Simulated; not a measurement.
# C3H7AlSi: single points with varied inputs

Aim: run C3H7AlSi under a spread of inputs, and see what each costs and gives.

The runs use an electronic-structure code, Gaussian basis; the settings change from run to run.

**1. The relaxed structure**

An earlier PBE0-D4 in a triple-zeta def2 set relaxation fixed the geometry.

12 atoms, charge 0, spin multiplicity 1.

Atoms are counted from 1 here; the program's logs count them from 0.

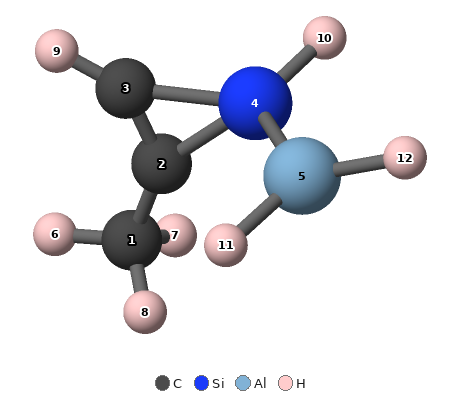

The geometry (carbon dark grey, silicon blue, aluminium light blue, hydrogen pink); atoms are numbered from 1 in the order of the file.

**2. RPA/x2c-TZVPPall**

Set apart from the defaults: high accuracy.

File in.yaml:

```yaml
crystal:
  periodic: [false, false, false]
  atoms:
    - {symbol: C, position_ang: [-1.543044, 0.884980, 1.199743]}
    - {symbol: C, position_ang: [-0.201283, 0.521300, 0.702098]}
    - {symbol: C, position_ang: [0.971066, 0.119899, 1.143705]}
    - {symbol: Si, position_ang: [1.008846, 0.317086, -0.683118]}
    - {symbol: Al, position_ang: [0.868674, -1.654961, -2.092032]}
    - {symbol: H, position_ang: [-1.614732, 0.783415, 2.286108]}
    - {symbol: H, position_ang: [-1.782230, 1.916329, 0.927132]}
    - {symbol: H, position_ang: [-2.305492, 0.253029, 0.736175]}
    - {symbol: H, position_ang: [1.435967, -0.113671, 2.093809]}
    - {symbol: H, position_ang: [1.637551, 1.565289, -1.213107]}
    - {symbol: H, position_ang: [0.185361, -2.954248, -1.481635]}
    - {symbol: H, position_ang: [1.416313, -1.693649, -3.584978]}
basis:
  gaussian: {orbitals: x2c-TZVPPall}
hamiltonian: {xc: {name: HF}}
correlation: {method: rpa}
accuracy: high
```

Launch:

```sh
$ dft run in.yaml --threads 4 --pin off --events-out ev --progress --plain --max-ram 10444MiB
```

Standard output:

```text
Functional definition: HF
  name "HF"
  cite "Fock, Z. Phys. 61, 126 (1930) doi:10.1007/BF01340294"
  parent pbe
  exchange = exact_x
  correlation = 0
4755 factors; integrals over basis functions are off by at most 2.1e-8 eV
mean field evaluation 1: about -17671.7352 eV, gradient 3.6e1 eV
mean field evaluation 2: about -17672.0416 eV, gradient 3.6e1 eV
mean field evaluation 4: about -17676.0336 eV, gradient 4.6e0 eV
mean field evaluation 8: about -17676.1246 eV, gradient 3.4e-1 eV
mean field evaluation 16: about -17676.1251 eV, gradient 8.7e-7 eV
mean field -17676.12514450 eV, -649.5856177525 hartree, gradient 2.5e-8 eV, S^2 0.000000; 1 other end points of the search recorded, 0 dependent functions left out
13 core orbitals not correlated: weight in the atoms' cores, before any rotation towards them, 1.000 or more for the frozen orbitals, at most 0.000 for the correlated occupied ones
reference -17676.12514450 eV, -649.5856177525 hartree; 13, 13 occupied and 249, 249 virtual orbitals, 4755 factors
Total energy: -17699.23514723 eV, -650.4348946882 hartree
Relativity: scalar
```

It took 19 s on 4 threads of Intel Xeon 6975P-C, shared host; peak memory 2.5 GiB.

**3. r2SCANh/aug-pcseg-2**

Options: multiplicity 3, high accuracy.

in.yaml, as its differences from that of step 2:

```diff
@@ -16,5 +16,6 @@
 basis:
-  gaussian: {orbitals: x2c-TZVPPall}
-hamiltonian: {xc: {name: HF}}
-correlation: {method: rpa}
+  gaussian: {orbitals: aug-pcseg-2}
+magnetization: {spin_polarized: true, initial_magnetization: 2}
+hamiltonian: {xc: {name: r2SCANh}}
 accuracy: high
+output: {forces: true}
```

Same command.

Standard output, shortened:

```text
Functional definition: r2SCANh
  name "r2SCANh"
  cite "Bursch, Neugebauer, Ehlert & Grimme, J. Chem. Phys. 156, 134105 (2022) doi:10.1063/5.0086040"
  cite "Furness, Kaplan, Ning, Perdew & Sun, J. Phys. Chem. Lett. 11, 8208 (2020) doi:10.1021/acs.jpclett.0c02405"
  cite "Furness, Kaplan, Ning, Perdew & Sun, J. Phys. Chem. Lett. 11, 9248 (2020) doi:10.1021/acs.jpclett.0c03077"
  parent r2scan
[...]
5987 factors; integrals over basis functions are off by at most 3.9e-9 eV
[...]
mean field -17692.53130688 eV, -650.1885330995 hartree, gradient 6.3e-8 eV, S^2 2.013121; 3 other end points of the search recorded, 0 dependent functions left out
[...]
reference -17692.53131937 eV, -650.1885335583 hartree; 27, 25 occupied and 372, 374 virtual orbitals, 5987 factors
Total energy: -17692.53131937 eV, -650.1885335583 hartree
[...]
Atom 2 at     0.971066     0.119899     1.143705 Å, force     2.200557    -0.736084    -0.189199 eV/Å
Atom 3 at     1.008846     0.317086    -0.683118 Å, force    -0.328646     0.744957     1.579951 eV/Å
Atom 4 at     0.868674    -1.654961    -2.092032 Å, force    -0.175097    -0.987118    -0.744692 eV/Å
Atom 5 at    -1.614732     0.783415     2.286108 Å, force    -0.041326    -0.042922    -0.062491 eV/Å
Atom 6 at    -1.782230     1.916329     0.927132 Å, force     0.049076    -0.126558    -0.035491 eV/Å
Atom 7 at    -2.305492     0.253029     0.736175 Å, force     0.096875     0.030203     0.025930 eV/Å
Atom 8 at     1.435967    -0.113671     2.093809 Å, force    -0.187156     0.106965     0.194195 eV/Å
Atom 9 at     1.637551     1.565289    -1.213107 Å, force     0.161271    -0.353482    -0.288643 eV/Å
Atom 10 at     0.185361    -2.954248    -1.481635 Å, force    -0.005109     0.293159     0.341968 eV/Å
Atom 11 at     1.416313    -1.693649    -3.584978 Å, force     0.121641     0.467761     0.143470 eV/Å
Dipole moment:    -0.232692     0.538344     0.620909 e Å
```

It took 2.5 min on 4 threads of Intel Xeon 6975P-C, shared host; peak memory 6.6 GiB.

Largest force 2.403 eV/Å, dipole 4.10 D, ⟨S²⟩ 2.013.

**4. B2GP-PLYP/def2-SVPD**

This run has finite nuclei, high accuracy.

in.yaml, as its differences from that of step 3:

```diff
@@ -16,6 +16,4 @@
 basis:
-  gaussian: {orbitals: aug-pcseg-2}
-magnetization: {spin_polarized: true, initial_magnetization: 2}
-hamiltonian: {xc: {name: r2SCANh}}
+  gaussian: {orbitals: def2-SVPD, nuclear_model: gaussian}
+hamiltonian: {xc: {name: B2GP-PLYP}}
 accuracy: high
-output: {forces: true}
```

Same command.

Standard output, shortened:

```text
Functional definition: B2GP-PLYP
  name "B2GP-PLYP"
  cite "Karton, Tarnopolsky, Lamère, Schatz & Martin, J. Phys. Chem. A 112, 12868 (2008) doi:10.1021/jp801805p"
  cite "Becke, Phys. Rev. A 38, 3098 (1988) doi:10.1103/PhysRevA.38.3098"
  cite "Lee, Yang & Parr, Phys. Rev. B 37, 785 (1988) doi:10.1103/PhysRevB.37.785"
[...]
3245 factors; integrals over basis functions are off by at most 3.7e-9 eV
[...]
mean field -17670.34299208 eV, -649.3731275701 hartree, gradient 4.4e-8 eV, S^2 0.000000; 0 other end points of the search recorded, 0 dependent functions left out
13 core orbitals not correlated: weight in the atoms' cores, before any rotation towards them, 1.000 or more for the frozen orbitals, at most 0.000 for the correlated occupied ones
reference -17670.34301817 eV, -649.3731285291 hartree; 13, 13 occupied and 138, 138 virtual orbitals, 3245 factors
second order -18.72239194 eV of doubles, -0.00000000 eV of singles
Total energy: -17677.08307927 eV, -649.6208212059 hartree
```

Wall time 6.5 s (4 threads of Intel Xeon 6975P-C, shared host); peak memory 0.83 GiB.

**5. r2SCAN/def2-TZVPD**

This run has density fitting with def2-universal-jkfit, rVV10 dispersion.

in.yaml, as its differences from that of step 4:

```diff
@@ -16,4 +16,4 @@
 basis:
-  gaussian: {orbitals: def2-SVPD, nuclear_model: gaussian}
-hamiltonian: {xc: {name: B2GP-PLYP}}
-accuracy: high
+  gaussian: {orbitals: def2-TZVPD, fitting: {mean_field: def2-universal-jkfit}}
+hamiltonian: {xc: {name: r2SCAN}, dispersion: rvv10}
+output: {forces: true}
```

The command is unchanged.

Standard output, shortened:

```text
Functional definition: r2SCAN+rVV10
  name "r2SCAN+rVV10"
  cite "Furness, Kaplan, Ning, Perdew & Sun, J. Phys. Chem. Lett. 11, 8208 (2020) doi:10.1021/acs.jpclett.0c02405"
  cite "Furness, Kaplan, Ning, Perdew & Sun, J. Phys. Chem. Lett. 11, 9248 (2020) doi:10.1021/acs.jpclett.0c03077"
  cite "Vydrov & Van Voorhis, J. Chem. Phys. 133, 244103 (2010) doi:10.1063/1.3521275"
  cite "Sabatini, Gorni & de Gironcoli, Phys. Rev. B 87, 041108(R) (2013) doi:10.1103/PhysRevB.87.041108"
  cite "Ning et al., Phys. Rev. B 106, 075422 (2022) doi:10.1103/PhysRevB.106.075422"
  parent "r2scan"
[...]
607 factors; integrals over basis functions are off by at most 7.4e-1 eV
[...]
mean field -17693.31693365 eV, -650.2174043509 hartree, gradient 1.2e-5 eV, S^2 0.000000; 0 other end points of the search recorded, 0 dependent functions left out
[...]
Atom 2 at     0.971066     0.119899     1.143705 Å, force     0.039431    -0.017624     0.112895 eV/Å
Atom 3 at     1.008846     0.317086    -0.683118 Å, force     0.084752    -0.058970    -0.245912 eV/Å
Atom 4 at     0.868674    -1.654961    -2.092032 Å, force     0.006782     0.020560     0.003637 eV/Å
Atom 5 at    -1.614732     0.783415     2.286108 Å, force     0.005789    -0.002823     0.020498 eV/Å
Atom 6 at    -1.782230     1.916329     0.927132 Å, force    -0.014729     0.012734    -0.009020 eV/Å
Atom 7 at    -2.305492     0.253029     0.736175 Å, force    -0.018184    -0.000671    -0.012503 eV/Å
Atom 8 at     1.435967    -0.113671     2.093809 Å, force     0.020649    -0.007135     0.022218 eV/Å
Atom 9 at     1.637551     1.565289    -1.213107 Å, force     0.004695     0.027198     0.010550 eV/Å
Atom 10 at     0.185361    -2.954248    -1.481635 Å, force    -0.001173    -0.002390     0.000979 eV/Å
Atom 11 at     1.416313    -1.693649    -3.584978 Å, force    -0.002708    -0.004640     0.001688 eV/Å
Dipole moment:    -0.175694     0.082230     0.201820 e Å
```

It took 3.4 s on 4 threads of Intel Xeon 6975P-C, shared host; peak memory 0.43 GiB.

Largest force 0.267 eV/Å, dipole 1.34 D.

**6. PBE0-DH/cc-pVTZ-DK**

Options: atoms shaken by 0.15 Å, the search for lower states set to off.

File in.yaml:

```yaml
crystal:
  periodic: [false, false, false]
  atoms:
    - {symbol: C, position_ang: [-1.419135, 0.797699, 1.249686]}
    - {symbol: C, position_ang: [-0.558579, 0.613826, 0.633385]}
    - {symbol: C, position_ang: [1.341127, 0.216730, 1.137319]}
    - {symbol: Si, position_ang: [1.291332, 0.225363, -0.527361]}
    - {symbol: Al, position_ang: [0.902063, -1.582959, -1.796044]}
    - {symbol: H, position_ang: [-1.823809, 0.712163, 2.173848]}
    - {symbol: H, position_ang: [-1.759402, 2.024634, 1.014544]}
    - {symbol: H, position_ang: [-1.953567, 0.304977, 0.571914]}
    - {symbol: H, position_ang: [1.330363, -0.108801, 2.026315]}
    - {symbol: H, position_ang: [1.713346, 1.877794, -1.152409]}
    - {symbol: H, position_ang: [0.112976, -3.049198, -1.238554]}
    - {symbol: H, position_ang: [1.591786, -1.652640, -3.652141]}
basis:
  gaussian: {orbitals: cc-pVTZ-DK}
hamiltonian: {xc: {name: PBE0-DH}}
scf: {lower_state_search: off}
```

Launched as before.

Standard output, shortened:

```text
Functional definition: PBE0-DH
  name "PBE0-DH"
  cite "Brémond & Adamo, J. Chem. Phys. 135, 024106 (2011) doi:10.1063/1.3604569"
  cite "Perdew, Burke & Ernzerhof, Phys. Rev. Lett. 77, 3865 (1996) doi:10.1103/PhysRevLett.77.3865"
[...]
1466 factors; integrals over basis functions are off by at most 1.1e-3 eV
[...]
mean field -17700.04535919 eV, -650.4646694284 hartree, gradient 6.3e-6 eV, S^2 0.000000; 0 other end points of the search recorded, 0 dependent functions left out
13 core orbitals not correlated: weight in the atoms' cores, before any rotation towards them, 1.000 or more for the frozen orbitals, at most 0.000 for the correlated occupied ones
reference -17700.04538624 eV, -650.4646704227 hartree; 13, 13 occupied and 230, 230 virtual orbitals, 1466 factors
second order -24.94856833 eV of doubles, -0.00000000 eV of singles
Total energy: -17703.16395728 eV, -650.5792757946 hartree
Relativity: scalar
Checks for a lower state left out: stability, starts, cluster_reference, orbital_swaps, neighbouring_geometries, increment
```

Run time: 2.7 s. Hardware: 4 threads of Intel Xeon 6975P-C, shared host; peak memory 0.64 GiB.

**7. wB97/def2-TZVPP**

Options: atoms shaken by 0.15 Å, relativity set to none.

File in.yaml:

```yaml
crystal:
  periodic: [false, false, false]
  atoms:
    - {symbol: C, position_ang: [-1.785247, 0.903267, 1.008566]}
    - {symbol: C, position_ang: [-0.233031, 0.418264, 0.830757]}
    - {symbol: C, position_ang: [0.833761, 0.023395, 0.876311]}
    - {symbol: Si, position_ang: [1.068752, 0.232962, -0.589322]}
    - {symbol: Al, position_ang: [0.778097, -1.568955, -2.072680]}
    - {symbol: H, position_ang: [-1.815087, 0.731971, 2.375896]}
    - {symbol: H, position_ang: [-1.896235, 2.109472, 0.810130]}
    - {symbol: H, position_ang: [-2.532964, 0.131990, 0.668868]}
    - {symbol: H, position_ang: [1.538339, -0.335134, 2.228686]}
    - {symbol: H, position_ang: [1.637583, 1.255821, -1.034091]}
    - {symbol: H, position_ang: [0.121839, -2.812792, -1.616265]}
    - {symbol: H, position_ang: [1.227785, -1.698423, -3.578379]}
basis:
  gaussian: {orbitals: def2-TZVPP}
hamiltonian: {xc: {name: wB97}, pseudopotentials: {relativity: none}}
output: {forces: true}
```

Same command.

Standard output, shortened:

```text
Functional definition: wB97
  name "wB97"
  cite "Chai & Head-Gordon, J. Chem. Phys. 128, 084106 (2008) doi:10.1063/1.2834918"
  cite "Becke, J. Chem. Phys. 107, 8554 (1997) doi:10.1063/1.475007"
[...]
  # The coefficients of nought are those of the uniform gas.
[...]
      + integral(e_c_pw_opposite_spin*poly(b97_u_opposite, 1, cos1, cos2, cos3, cos4))
1510 factors; their error is unknown
515 factors; integrals over basis functions are off by at most 3.0e-5 eV
[...]
mean field -17689.80335160 eV, -650.0882825921 hartree, gradient 8.3e-5 eV, S^2 0.000000; 0 other end points of the search recorded, 0 dependent functions left out
[...]
reference -17689.80333667 eV, -650.0882820432 hartree; 26, 26 occupied and 249, 249 virtual orbitals, 1510 factors
Total energy: -17689.80333667 eV, -650.0882820432 hartree
[...]
Atom 2 at     0.833761     0.023395     0.876311 Å, force    14.224763    -8.126688    20.465784 eV/Å
Atom 3 at     1.068752     0.232962    -0.589322 Å, force    -1.869664    -3.269769   -11.397217 eV/Å
Atom 4 at     0.778097    -1.568955    -2.072680 Å, force     0.540269     0.491946    -1.005526 eV/Å
Atom 5 at    -1.815087     0.731971     2.375896 Å, force    -0.395637     0.898930    -4.211304 eV/Å
Atom 6 at    -1.896235     2.109472     0.810130 Å, force     0.082875    -3.653928     0.200482 eV/Å
Atom 7 at    -2.532964     0.131990     0.668868 Å, force     0.938495     1.289819    -0.255700 eV/Å
Atom 8 at     1.538339    -0.335134     2.228686 Å, force    -1.406197     0.631931    -3.151726 eV/Å
Atom 9 at     1.637583     1.255821    -1.034091 Å, force     3.210028     5.997330    -2.268611 eV/Å
Atom 10 at     0.121839    -2.812792    -1.616265 Å, force    -0.857263    -1.392328     0.750069 eV/Å
Atom 11 at     1.227785    -1.698423    -3.578379 Å, force     0.133116     0.287576    -0.139553 eV/Å
Dipole moment:    -0.361479     0.346687     0.016684 e Å
```

Wall time 4.3 s (4 threads of Intel Xeon 6975P-C, shared host); peak memory 0.63 GiB.

Largest force 26.215 eV/Å, dipole 2.41 D.

**8. B3LYP5/pcseg-2**

This run has the search for lower states set to light.

File in.yaml:

```yaml
crystal:
  periodic: [false, false, false]
  atoms:
    - {symbol: C, position_ang: [-1.543044, 0.884980, 1.199743]}
    - {symbol: C, position_ang: [-0.201283, 0.521300, 0.702098]}
    - {symbol: C, position_ang: [0.971066, 0.119899, 1.143705]}
    - {symbol: Si, position_ang: [1.008846, 0.317086, -0.683118]}
    - {symbol: Al, position_ang: [0.868674, -1.654961, -2.092032]}
    - {symbol: H, position_ang: [-1.614732, 0.783415, 2.286108]}
    - {symbol: H, position_ang: [-1.782230, 1.916329, 0.927132]}
    - {symbol: H, position_ang: [-2.305492, 0.253029, 0.736175]}
    - {symbol: H, position_ang: [1.435967, -0.113671, 2.093809]}
    - {symbol: H, position_ang: [1.637551, 1.565289, -1.213107]}
    - {symbol: H, position_ang: [0.185361, -2.954248, -1.481635]}
    - {symbol: H, position_ang: [1.416313, -1.693649, -3.584978]}
basis:
  gaussian: {orbitals: pcseg-2}
hamiltonian: {xc: {name: B3LYP5}}
scf: {lower_state_search: light}
output: {forces: true}
```

Same command.

Standard output, shortened:

```text
Functional definition: B3LYP5
  name "B3LYP5"
  cite "Stephens, Devlin, Chabalowski & Frisch, J. Phys. Chem. 98, 11623 (1994) doi:10.1021/j100096a001"
  cite "Becke, Phys. Rev. A 38, 3098 (1988) doi:10.1103/PhysRevA.38.3098"
  cite "Lee, Yang & Parr, Phys. Rev. B 37, 785 (1988) doi:10.1103/PhysRevB.37.785"
  cite "Vosko, Wilk & Nusair, Can. J. Phys. 58, 1200 (1980) doi:10.1139/p80-159"
[...]
1401 factors; their error is unknown
[...]
mean field -17695.41690765 eV, -650.2945769716 hartree, gradient 3.5e-5 eV, S^2 0.000000; 0 other end points of the search recorded, 0 dependent functions left out
[...]
reference -17695.41725635 eV, -650.2945897862 hartree; 26, 26 occupied and 230, 230 virtual orbitals, 1401 factors
Total energy: -17695.41725635 eV, -650.2945897862 hartree
Atom 0 at    -1.543044     0.884980     1.199743 Å, force    -0.191829     0.058631     0.068373 eV/Å
[...]
Atom 2 at     0.971066     0.119899     1.143705 Å, force     0.000335    -0.008792     0.152508 eV/Å
Atom 3 at     1.008846     0.317086    -0.683118 Å, force     0.113672     0.070508    -0.196866 eV/Å
Atom 4 at     0.868674    -1.654961    -2.092032 Å, force     0.004094    -0.103781    -0.095378 eV/Å
Atom 5 at    -1.614732     0.783415     2.286108 Å, force    -0.020703     0.009567    -0.033036 eV/Å
Atom 6 at    -1.782230     1.916329     0.927132 Å, force    -0.011814    -0.034943     0.024878 eV/Å
Atom 7 at    -2.305492     0.253029     0.736175 Å, force     0.006254     0.030565     0.033878 eV/Å
Atom 8 at     1.435967    -0.113671     2.093809 Å, force    -0.034213     0.018992    -0.043233 eV/Å
Atom 9 at     1.637551     1.565289    -1.213107 Å, force    -0.022654    -0.058190     0.010544 eV/Å
Atom 10 at     0.185361    -2.954248    -1.481635 Å, force     0.038383     0.066421    -0.040924 eV/Å
Atom 11 at     1.416313    -1.693649    -3.584978 Å, force    -0.031128    -0.002765     0.080565 eV/Å
Dipole moment:    -0.152229     0.055661     0.145568 e Å
```

Run time: 2.6 s. Hardware: 4 threads of Intel Xeon 6975P-C, shared host; peak memory 0.72 GiB.

Largest force 0.238 eV/Å, dipole 1.05 D.

**9. r2SCANh/aug-cc-pVDZ**

Set apart from the defaults: D3(BJ) with three-body dispersion.

in.yaml, as its differences from that of step 8:

```diff
@@ -16,5 +16,4 @@
 basis:
-  gaussian: {orbitals: pcseg-2}
-hamiltonian: {xc: {name: B3LYP5}}
-scf: {lower_state_search: light}
+  gaussian: {orbitals: aug-cc-pVDZ}
+hamiltonian: {xc: {name: r2SCANh}, dispersion: d3bjatm}
 output: {forces: true}
```

Launched as before.

Standard output, shortened:

```text
Functional definition: r2SCANh
  name "r2SCANh"
  cite "Bursch, Neugebauer, Ehlert & Grimme, J. Chem. Phys. 156, 134105 (2022) doi:10.1063/5.0086040"
  cite "Furness, Kaplan, Ning, Perdew & Sun, J. Phys. Chem. Lett. 11, 8208 (2020) doi:10.1021/acs.jpclett.0c02405"
  cite "Furness, Kaplan, Ning, Perdew & Sun, J. Phys. Chem. Lett. 11, 9248 (2020) doi:10.1021/acs.jpclett.0c03077"
  parent r2scan
[...]
1854 factors; integrals over basis functions are off by at most 7.3e-4 eV
[...]
mean field -17693.80107067 eV, -650.2351960582 hartree, gradient 5.6e-5 eV, S^2 0.000000; 0 other end points of the search recorded, 0 dependent functions left out
[...]
reference -17693.80110836 eV, -650.2351974431 hartree; 26, 26 occupied and 160, 160 virtual orbitals, 1854 factors
Total energy: -17693.88442887 eV, -650.2382594153 hartree
[...]
Atom 2 at     0.971066     0.119899     1.143705 Å, force     0.295146    -0.131970     0.379713 eV/Å
Atom 3 at     1.008846     0.317086    -0.683118 Å, force     0.205251    -0.127516    -0.676661 eV/Å
Atom 4 at     0.868674    -1.654961    -2.092032 Å, force     0.003845     0.027664     0.013786 eV/Å
Atom 5 at    -1.614732     0.783415     2.286108 Å, force     0.013386    -0.022406     0.167151 eV/Å
Atom 6 at    -1.782230     1.916329     0.927132 Å, force    -0.036486     0.151804    -0.047659 eV/Å
Atom 7 at    -2.305492     0.253029     0.736175 Å, force    -0.113597    -0.090289    -0.075945 eV/Å
Atom 8 at     1.435967    -0.113671     2.093809 Å, force     0.116002    -0.051727     0.196155 eV/Å
Atom 9 at     1.637551     1.565289    -1.213107 Å, force     0.065002     0.144836    -0.039855 eV/Å
Atom 10 at     0.185361    -2.954248    -1.481635 Å, force    -0.025464    -0.049846     0.023311 eV/Å
Atom 11 at     1.416313    -1.693649    -3.584978 Å, force     0.018809    -0.002103    -0.050680 eV/Å
Dipole moment:    -0.171492     0.076303     0.192069 e Å
```

It took 3.9 s on 4 threads of Intel Xeon 6975P-C, shared host; peak memory 0.65 GiB.

Largest force 0.719 eV/Å, dipole 1.29 D.

**10. All runs side by side**

```csv
level,charge,multiplicity,geometry,functions,energy (eV),time
RPA/x2c-TZVPPall,0,1,relaxed,275,-17699.235,19 s
r2SCANh/aug-pcseg-2,0,3,relaxed,399,-17692.531,2.5 min
B2GP-PLYP/def2-SVPD,0,1,relaxed,164,-17677.083,6.5 s
r2SCAN/def2-TZVPD,0,1,relaxed,260,-17693.317,3.4 s
PBE0-DH/cc-pVTZ-DK,0,1,shaken,256,-17703.164,2.7 s
wB97/def2-TZVPP,0,1,shaken,275,-17689.803,4.3 s
B3LYP5/pcseg-2,0,1,relaxed,256,-17695.417,2.6 s
r2SCANh/aug-cc-pVDZ,0,1,relaxed,186,-17693.884,3.9 s
```

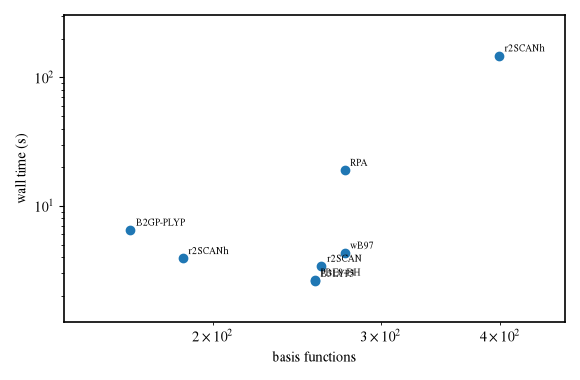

Wall time against the number of basis functions (shared host).

**11. Results**

```
                                         quantity                         value
                                             runs                             8
                                         quickest         B3LYP5/pcseg-2, 2.6 s
                                          slowest  r2SCANh/aug-pcseg-2, 2.5 min
spread of total energies, same state and geometry                       22.2 eV
                  dipole, same state and geometry                1.05 to 1.34 D
```

What this shows: r2SCANh/aug-pcseg-2 took 57 times as long as B3LYP5/pcseg-2. The jobs differ in tasks and options as well as level. The totals spread over 22 eV; they can't be compared across methods or bases. Some of these runs are scalar-relativistic and others not, which shifts the totals of all-electron atoms past neon by eV; core potentials, where a basis has them, take the core out of the total altogether. At the PBE0-D4/def2-TZVP geometry and in the same state, runs without warnings or point charges leave forces up to 0.72 eV/Å (r2SCANh/aug-cc-pVDZ), against 26.2 eV/Å where the atoms were moved. At that geometry and state the dipole changes by 28 % between the lowest and highest value.
